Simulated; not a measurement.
## Run report: TiO₂, single-point calculation

The run: single-point calculation of TiO₂ (6 atoms in the cell). Method and program: DFT, PBE, plane waves, PAW, spin-polarised.

The structure derives from a Materials Project entry. Figures and captions count atoms from 1; the log counts them from 0 in places.

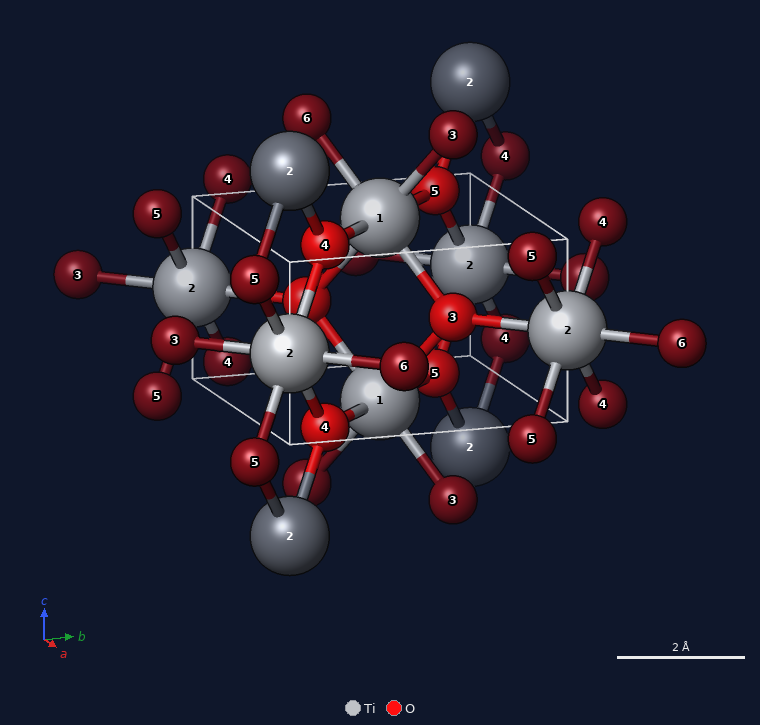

**Figure 1.** The structure as given in the input (ball-and-stick view of the cell of the calculation, seen slightly off an axis; neighbours outside the cell are drawn fainter; atoms are numbered from 1 in the order of the input).

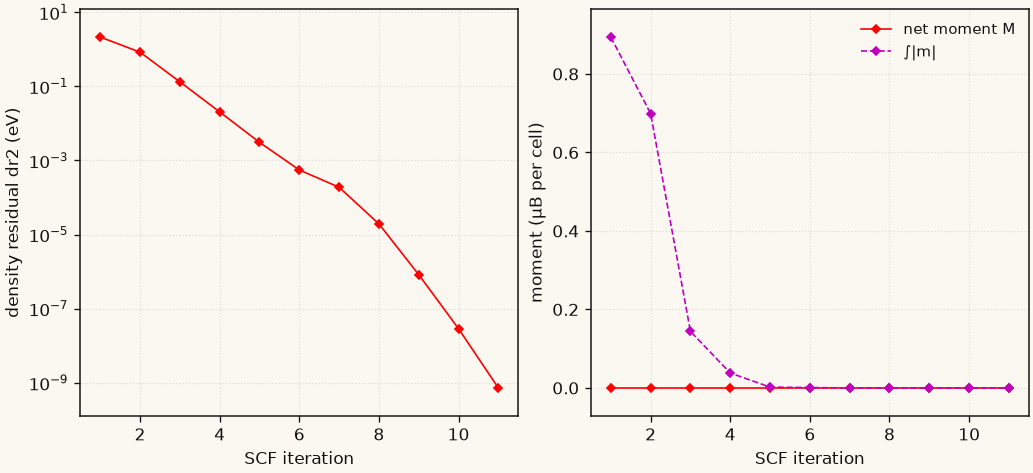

**Figure 2.** Convergence of the self-consistent field: density residual dr2 and magnetic moment against the SCF iteration. The residual falls at every step. The net moment stays at 0.0 μB per cell, and ∫|m| falls to zero.

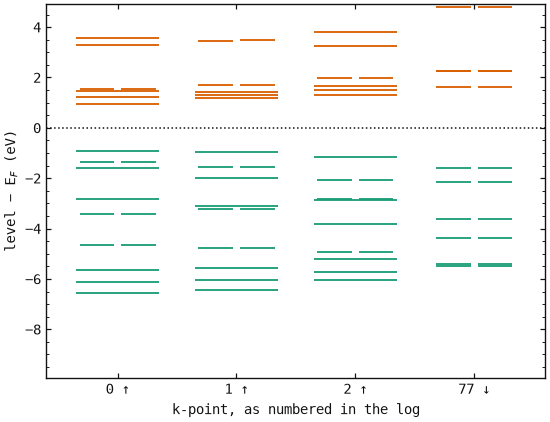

**Figure 3.** Kohn–Sham levels near the Fermi level (dotted) at the few k-points that the log prints; levels within 0.02 eV of each other stand side by side. Among these points the highest filled and lowest empty levels are 1.86 eV apart, which is the gap on the mesh.

The input and output of the run follow.

**Input**
```yaml
crystal:
  lattice:
    - [4.6433175426, 0.0, 0.0]
    - [0.0, 4.6433175426, 0.0]
    - [0.0, 0.0, 2.9638680066]
  atoms:
    - { symbol: Ti, position: [0.5, 0.5, 0.0], spin: 2.0 }
    - { symbol: Ti, position: [0.0, 0.0, 0.5], spin: 0.5 }
    - { symbol: O, position: [0.6948714494, 0.6948714494, 0.5], spin: -2.0 }
    - { symbol: O, position: [0.8051285506, 0.1948714494, 0.0], spin: -4.0 }
    - { symbol: O, position: [0.1948714494, 0.8051285506, 0.0], spin: -4.0 }
    - { symbol: O, position: [0.3051285506, 0.3051285506, 0.5], spin: -0.5 }
basis:
  ecutwfc: 420
kpoints:
  mp_grid: { grid: [6, 6, 10] }
hamiltonian:
  xc: pbe
scf:
  occupations: { method: gaussian, width: 0.02 }
output:
  forces: true
  eigenvalues: true
  stress: true
magnetization:
  spin_polarized: true
```

Launched with:
```bash
dft run input.yaml --threads 4 --pin off --max-ram 10240MiB --backend cpu --events-out ev --progress --plain --runs-dir out
```

**The program's output**
```
Warning: where an SCF of this run starts from atoms to list the orders of its open shells, O (sites 3, 4, from 0) starts with -2.00 μB on its 2p shell, in the place of the -4.00 μB that the deck gives it: its open shells can hold no more by Hund's first rule. To start from spheres of the given moment, type scf.initial_density.shell_occupations: []
Engine: dft, aarch64-unknown-linux-gnu
Pseudopotentials: kind: paw
Pseudopotential: Ti, paw, valence charge 12, recommended cutoff 420 eV (normal), Ti.paw
Pseudopotential: O, paw, valence charge 6, recommended cutoff 420 eV (normal), O.paw
Functional definition: PBE
  parameter kappa = 0.804
  parameter beta = 0.06672455060314922
  exchange = pbe_x(kappa = kappa, mu = beta*pi^2/3)
  correlation = pbe_c(beta = beta)
Crystal: 6 atoms, lattice volume = 63.902 Å³
Basis set: ecut = 420 eV, 1241 PW (Γ), exchange–correlation on 64×64×40 points (8 copies of the dense FFT grid, shifted against one another)
Bands: 37, of which v1, the nominal top of the filled ones, is band 24 counted from 1 (23 counted from 0)
Symmetry: 4 space group operations
Space group: Amm2 (ITA 38), of the structure as read, at distance tolerance 4.0e-5 Å
Magnetic group: BNS 38.187 (UNI 285), of the structure as read, at distance tolerance 4.0e-5 Å
k-points: 78 of 360 (time reversal used)
Non-local potential: Ti, projectors of the file, l = 0: 3, l = 1: 2, l = 2: 3, l = 3: 1
Non-local potential: O, projectors of the file, l = 0: 2, l = 1: 2, l = 2: 1
PAW form: soft (Blöchl's): semilocal exchange-correlation on the pseudo side does not see the compensation charge
PAW one-centre angular grid: Ti, 590 points (default); XC on 64 Gauss nodes
PAW one-centre angular grid: O, 110 points (default); XC on 64 Gauss nodes
Initial density: superposition of atomic densities (chi_scale 0.1, normalization cell, long waves kept (reshape's long-wave potential 0.00 eV rms))
Starting moments: Σ|m| = 13 μB on 6 of 6 sites
Initial wavefunctions: pseudopotential atomic-orbital guess
Functional: x = pbe(κ = 0.804, μ = 0.2195149727645171), c = pbe(β = 0.06672455060314922)
SCF iter   1: F=—  HF=-7272.280634 eV  |F-HF|=—  |Δ(HF+E_count)|=         —  Δρ=1.45e-1 (↑1.22e-1 ↓1.45e-1)  dr2=2.15e0  dr2_m=9.97e0  M=0.000 μB ∫|m|=0.894 μB  β_m=0.30  ethr=3.10e-3  ⟨swp⟩=6.1  Hψ=20021  notcnv=0  defer=1
Mixer restart at iter 1: flushing history
preconditioner: auto → Resta (q_TF=auto, 2.601 Å⁻¹)  ε∞=5.6  [insulator: Δε(μ)=0.639 eV  Ē_g=12.250 eV  σ=0.020 eV  W_gap=1.00  n_scr=18 (ndim 8)  ℏωp=26.3 eV  f_vac=0.000  D(μ)=0.00/eV (n_scr^D=0)  ε∞_Penn≈5.6]
spin=Collinear: Resta preconditioning applied to the charge; magnetization (m = ρ↑ − ρ↓) channel mixes plain (no charge-response kernel on spin).
SCF iter   2: F=—  HF=-7273.521150 eV  |F-HF|=—  |Δ(HF+E_count)|=    1.24e0  Δρ=9.72e-2 (↑9.72e-2 ↓9.59e-2)  dr2=8.41e-1  dr2_m=5.27e0  M=0.000 μB ∫|m|=0.699 μB  β_m=0.65  ethr=3.10e-3  ⟨swp⟩=2.0  Hψ=8010  notcnv=0  defer=1020
SCF iter   3: F=—  HF=-7277.269175 eV  |F-HF|=—  |Δ(HF+E_count)|=    3.75e0  Δρ=1.43e-2 (↑1.36e-2 ↓1.43e-2)  dr2=1.33e-1  dr2_m=6.59e-2  M=0.000 μB ∫|m|=0.144 μB  β_m=0.71  ethr=1.75e-3  ⟨swp⟩=2.2  Hψ=9051  notcnv=0  defer=1038
SCF iter   4: F=—  HF=-7277.294209 eV  |F-HF|=—  |Δ(HF+E_count)|=   2.50e-2  Δρ=4.18e-3 (↑3.27e-3 ↓4.18e-3)  dr2=2.05e-2  dr2_m=1.20e-3  M=0.000 μB ∫|m|=0.038 μB  β_m=0.86  ethr=2.76e-4  ⟨swp⟩=2.4  Hψ=9279  notcnv=0  defer=1024
SCF iter   5: F=—  HF=-7277.302662 eV  |F-HF|=—  |Δ(HF+E_count)|=   8.45e-3  Δρ=1.18e-3 (↑1.08e-3 ↓1.18e-3)  dr2=3.09e-3  dr2_m=4.57e-6  M=0.000 μB ∫|m|=0.002 μB  β_m=0.93  ethr=4.28e-5  ⟨swp⟩=2.1  Hψ=8929  notcnv=0  defer=1024
SCF iter   6: F=—  HF=-7277.305220 eV  |F-HF|=—  |Δ(HF+E_count)|=   2.56e-3  Δρ=4.19e-4 (↑3.86e-4 ↓4.19e-4)  dr2=5.55e-4  dr2_m=1.71e-6  M=0.000 μB ∫|m|=0.001 μB  β_m=0.96  ethr=6.45e-6  ⟨swp⟩=2.0  Hψ=8615  notcnv=0  defer=1024
SCF iter   7: F=—  HF=-7277.305292 eV  |F-HF|=—  |Δ(HF+E_count)|=   7.18e-5  Δρ=2.73e-4 (↑2.73e-4 ↓2.71e-4)  dr2=1.89e-4  dr2_m=5.89e-8  M=0.000 μB ∫|m|=0.000 μB  β_m=0.95  ethr=1.16e-6  ⟨swp⟩=2.0  Hψ=10520  notcnv=0  defer=1024
SCF iter   8: F=—  HF=-7277.305321 eV  |F-HF|=—  |Δ(HF+E_count)|=   2.87e-5  Δρ=9.44e-5 (↑8.12e-5 ↓9.44e-5)  dr2=1.94e-5  dr2_m=9.81e-8  M=0.000 μB ∫|m|=0.000 μB  β_m=0.98  ethr=3.93e-7  ⟨swp⟩=2.4  Hψ=9615  notcnv=0  defer=1024
SCF iter   9: F=—  HF=-7277.305229 eV  |F-HF|=—  |Δ(HF+E_count)|=   9.16e-5  Δρ=1.90e-5 (↑1.79e-5 ↓1.90e-5)  dr2=8.28e-7  dr2_m=2.48e-9  M=0.000 μB ∫|m|=0.000 μB  β_m=0.97  ethr=4.04e-8  ⟨swp⟩=2.8  Hψ=10062  notcnv=0  defer=1024
SCF iter  10: F=—  HF=-7277.305230 eV  |F-HF|=—  |Δ(HF+E_count)|=   2.36e-7  Δρ=3.57e-6 (↑3.57e-6 ↓3.46e-6)  dr2=2.87e-8  dr2_m=4.69e-11  M=0.000 μB ∫|m|=0.000 μB  β_m=0.91  ethr=1.72e-9  ⟨swp⟩=2.6  Hψ=9234  notcnv=0  defer=1024
SCF iter  11: F=-7277.305230 eV  HF=-7277.305230 eV  |F-HF|=1.36e-10  |Δ(HF+E_count)|=   4.56e-9  Δρ=5.55e-7 (↑5.37e-7 ↓5.55e-7)  dr2=7.23e-10  dr2_m=9.92e-12  M=0.000 μB ∫|m|=0.000 μB  ethr=5.98e-11  ⟨swp⟩=7.6  Hψ=24908  notcnv=0
SCF 1 converged in 11 iterations: F = -7277.305230 eV  dr2 = 7.23e-10
  greatest PAW one-centre occupation: 0.999 electrons in one spin orbital (limit 2), on the Ti atom at site 0 (counted from 0), in its partial waves of l = 0
WARN: the starting moments were not kept: the SCF closed with an absolute magnetisation of 3.5e-6 μB, where they sum to 13 μB in size (6 sites). That is at most 0.1 of that sum. Measured as dr2_m measures the in/out step, that magnetisation stands 2.6e-12 eV from none, at or under the dr2_threshold of 1.0e-7 eV: it is no larger than a step whose dr2_m would equal this threshold. The system may hold no moment; this SCF shows only that its start led to no more than that. To try another start: raise the starting moments (crystal.atoms[].spin, magnetization.per_species, magnetization.initial_magnetization, or on a non-collinear deck that types none of these the spinor_matrix: blocks that start its atoms; where the total moment is fixed, keep their sum and leave initial_magnetization as it is; typed ones take the place of any that the run laid by itself, positive ones on a crystal's lanthanoids without a Hubbard term where scf.initial_density.shell_occupations: [] is typed) or, if the notice of its spin-set hold's release reads "site moments contracting" or "site moments show no strong build", lengthen the hold (scf.mixing.spin_hold: { on: { confirm: 4 } }). Each may lead to a state that holds a moment. A second SCF, from the converged charge density, with the starting moments and any scf.initial_density.shell_occupations laid on it anew, would have followed, and was not run: the deck does not ask for one (magnetization.retry_lost_moments is false, the default). To let it run, set magnetization.retry_lost_moments: true and run the deck again, where that key's refused combinations let it; where memory then withholds it, that run's warning says so.
SCF converged after 11 iterations
Magnetization: 0.0000 μB (24.0000 up, 24.0000 down)
Absolute magnetization: 0.0000 μB (∫|ρ↑−ρ↓|, with the PAW one-centre terms)
Spin contamination: 0.0000 ħ² per cell (⟨S²⟩ above its minimum at these occupations)
Per-site moments (μB) at R_I (Å): [(-5.380404071998776e-7, 0.807661464693396), (-3.3395661606046805e-7, 0.807661464693396), (7.106666346361483e-7, 0.807661464693396), (3.3599277704546645e-7, 0.807661464693396), (3.3599277698698406e-7, 0.807661464693396), (3.602010109513394e-7, 0.807661464693396)]
Free energy (F): -7277.305230 eV
Harris-Foulkes:  -7277.305230 eV  (|F-HF|=1.36e-10)
Internal energy: -7277.305230 eV  (E = F + TS)
E sigma→0 (E₀):  -7277.305230 eV
Fermi energy:    9.691070 eV
--- Per-component energies (eV) ---
  E_band       = -406.872079
  E_kinetic    = 1244.037454
  E_local      = -3130.435818  (includes V_loc(G=0)·N_el)
  E_nonlocal   = 196.261193
  E_hartree    = 1190.703443
  E_xc         = -492.100213
  E_vxc        = -623.172524  (∫ρ·V_xc dr)
  E_paw        = -2721.453294  (= ΣΔE_a)
  E_vpaw       = -474.979769  (= ΣTr[D̂ρ^β])
  E_aug_tail   = 0.010243  (compensation charges beyond the density's cutoff)
  E_ewald      = -3564.328236
  E_smearing   = -0.000000  (= −TS)
  E_closure    = 0.000000  (closes the sum)
  Σ components = -7277.305230   (vs F -7277.305230, Δ=0.00e0)
--- Forces (eV/Å), atoms counted from 1 ---
  atom   1  Ti    -0.00000740    -0.00000740     0.00000000
  atom   2  Ti     0.00000659     0.00000659    -0.00000000
  atom   3  O     -0.00002235    -0.00002235     0.00000000
  atom   4  O      0.00001304    -0.00001311    -0.00000000
  atom   5  O     -0.00001311     0.00001304     0.00000000
  atom   6  O      0.00002014     0.00002014    -0.00000000
  max |Σ_I F_I| component: 3.09e-6 eV/Å
--- Stress (GPa, compression-positive) ---
        0.012984       0.000009       0.000000
        0.000009       0.012984       0.000000
        0.000000       0.000000       0.002174
  P = ⅓ Tr σ = 0.0094 GPa (0.094 kbar)
--- Band table (eV; the first three rows and the last of 156) ---
  k-point 0 ↑: bands = ["-48.1378", "-48.1230", "-24.4355", "-24.4355", "-24.2843", "-24.2843", "-24.2429", "-24.2125", "-9.3141", "-8.1844", "-7.4967", "-7.4967", "3.1222", "3.5573", "4.0268", "5.0559", "5.0559", "6.2577", "6.2577", "6.8792", "8.1002", "8.3344", "8.3344", "8.7613", "10.6209", "10.9056", "11.1739", "11.2498", "11.2498", "13.0011", "13.2409", "15.2588", "15.2588", "16.1414", "16.5214", "20.3560", "20.3560"]
  k-point 1 ↑: bands = ["-48.1337", "-48.1196", "-24.4248", "-24.4248", "-24.2847", "-24.2823", "-24.2823", "-24.2564", "-9.2121", "-8.1260", "-7.5438", "-7.5438", "3.2669", "3.6669", "4.1404", "4.9292", "4.9292", "6.4736", "6.4736", "6.5729", "7.6809", "8.1375", "8.1375", "8.7240", "10.8693", "11.0029", "11.1016", "11.3742", "11.3743", "13.1546", "13.1611", "15.1041", "15.1041", "15.9935", "16.8404", "20.7608", "20.7608"]
  k-point 2 ↑: bands = ["-48.1229", "-48.1109", "-24.3961", "-24.3961", "-24.3928", "-24.3699", "-24.2776", "-24.2776", "-8.9336", "-7.9821", "-7.6668", "-7.6668", "3.6617", "3.9560", "4.4755", "4.7773", "4.7773", "5.8890", "6.8130", "6.8589", "6.8589", "7.6345", "7.6345", "8.5434", "10.9796", "11.1897", "11.3358", "11.6763", "11.6763", "12.9291", "13.5071", "14.8294", "14.8294", "15.5684", "17.6769", "21.7327", "21.7327"]
  k-point 77 ↓: bands = ["-48.0912", "-48.0911", "-24.6611", "-24.6611", "-24.3011", "-24.3011", "-24.2874", "-24.2873", "-8.0710", "-8.0710", "-7.7862", "-7.7862", "4.2018", "4.2018", "4.3034", "4.3034", "5.3276", "5.3276", "6.0560", "6.0560", "7.5534", "7.5534", "8.0952", "8.0952", "11.3171", "11.3171", "11.9310", "11.9310", "11.9664", "11.9664", "14.5016", "14.5016", "14.6777", "14.6778", "20.4123", "20.4123", "22.7254"]
```

**Summary**

- outcome: converged
- space group (tolerance 0.01 Å): P4₂/mnm (136)
- electrons treated: 48
- free energy: −7277.3052 eV
- Fermi energy: 9.691 eV
- gap on the k-point mesh: 1.86 eV
- net moment of the cell: 0.00 μB
- integrated absolute moment: 0.00 μB
- pressure: 0.01 GPa
- largest force (length of the vector): under 0.001 eV/Å
- hardware: 4 threads of Arm Neoverse V1, 24 GiB of memory available, shared host
- wall time: 34 s (CPU time 2.2 min)
- peak memory: 0.66 GiB

**Remarks**

Settings chosen away from the usual ones: magnetization set to {"spin_polarized": true}. The program warns: some starting moments were not kept.
